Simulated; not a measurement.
# Bands of SiO₂ along high-symmetry lines

Stishovite (SiO₂) (space group P4₂/mnm, No. 136), with a = 4.177 Å and c = 2.665 Å. These bands were taken from a PBE calculation by the program (a plane-wave cutoff of 420 eV and 6 × 6 × 8 k-points). Dots are the computed points. Zero is the top of the valence band.

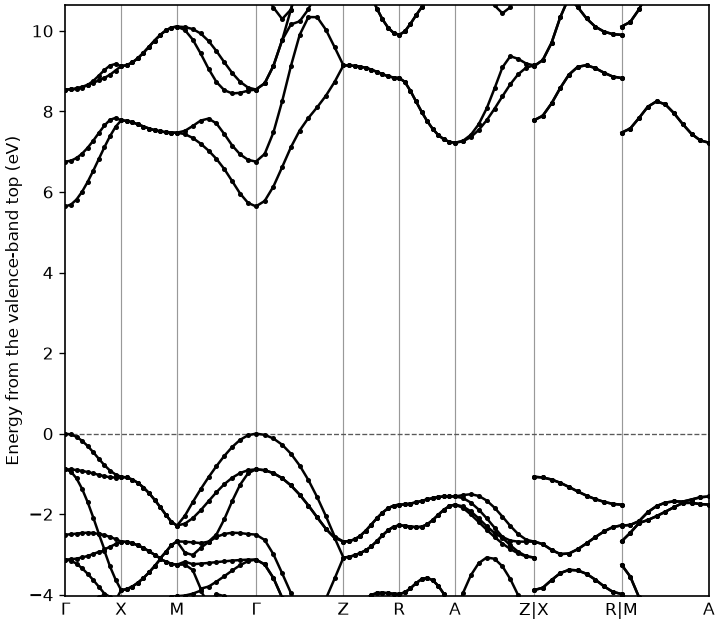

Both band edges lie at Γ on this path. The gap is 5.64 eV and direct on this path, to within 0.01 eV. PBE as a rule gives too small a gap, so the measured one is probably larger.

| point | highest filled (eV) | lowest empty (eV) | difference (eV) |
| --- | --- | --- | --- |
| Γ | 0.00 | 5.64 | 5.64 |
| X | −1.07 | 7.78 | 8.85 |
| M | −2.28 | 7.47 | 9.76 |
| Z | −2.68 | 9.14 | 11.82 |
| R | −1.76 | 8.83 | 10.59 |
| A | −1.56 | 7.22 | 8.78 |

Run time: 9.2 s on 1 × NVIDIA H100 80GB HBM3 (shared by up to 3 runs) with 4 threads of AMD EPYC 7R13 (Zen 3), shared host (SCF and bands, PBE, SiO2, 6 atoms, k-mesh 6×6×8, cutoff 420 eV).
